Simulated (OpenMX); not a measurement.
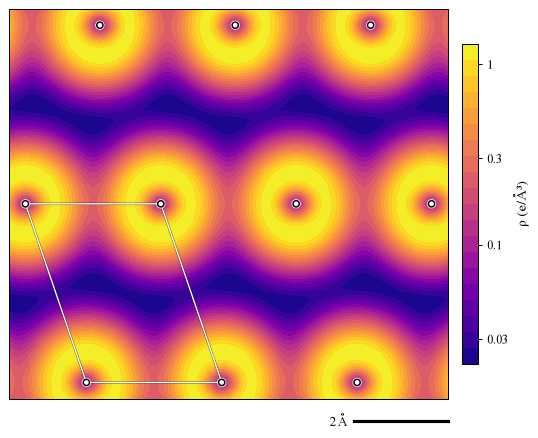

Figure. Br. Valence pseudo-density on the (101̄) plane of the conventional cell. Circles mark the nuclei in the plane (Br).

Space group P-1; a structure from a database of computed crystals, not necessarily the ambient phase; changed on purpose from its base cell (cell strained at random at fixed volume).

All numbers below come from OpenMX 3.8.5, OpenMX Kohn-Sham DFT of a periodic cell, PBE, OpenMX 2013 PBE set.

In a pseudopotential calculation such maps are meaningful between the atoms, not at the nuclei.

Input file:

```
System.CurrrentDirectory             ./
System.Name                          Br
DATA.PATH                            ./DFT_DATA13
level.of.stdout                      1
level.of.fileout                     1
Species.Number                       1
<Definition.of.Atomic.Species
  Br  Br7.0-s3p2d2           Br_PBE13
Definition.of.Atomic.Species>

Atoms.Number                         1
Atoms.SpeciesAndCoordinates.Unit     FRAC
<Atoms.SpeciesAndCoordinates
    1  Br    0.0120770000    0.0047410000    0.0189630000   3.500  3.500
Atoms.SpeciesAndCoordinates>

Atoms.UnitVectors.Unit               Ang
<Atoms.UnitVectors
    -1.3708610000    1.4282190000    3.5071040000
     1.5439400000   -1.4350240000    3.5786800000
     1.3437790000    1.4079430000   -3.5098120000
Atoms.UnitVectors>

scf.XcType                           GGA-PBE
scf.SpinPolarization                 off
scf.ElectronicTemperature            580.226
scf.energycutoff                     260.0
scf.maxIter                          100
scf.EigenvalueSolver                 band
scf.Kgrid                            13 13 13
scf.Mixing.Type                      rmm-diisk
scf.Init.Mixing.Weight               0.05
scf.Min.Mixing.Weight                0.001
scf.Max.Mixing.Weight                0.3
scf.Mixing.History                   25
scf.Mixing.StartPulay                8
scf.criterion                        1.0e-8
scf.stress.tensor                    on
MD.Type                              nomd
```

Run with:

```sh
openmx Br.dat -nt 1 > Br.std
```

Below, planes, directions and counts refer to the conventional cell (a = 2.84 Å, b = 2.89 Å, c = 4.01 Å, α = 108.09°, β = 110.39°, γ = 91.09°).

**Describe what can be read from this map.**

The section cuts through Br sites.
Br–Br (2.89 Å): ρ at the midpoint is about 0.24 e/Å³.
Between the atoms the lowest density in this plane is 0.02 e/Å³.

The PBE single point behind this took 22 s of wall time on one thread of Arm Neoverse V2. The host was shared with other jobs.
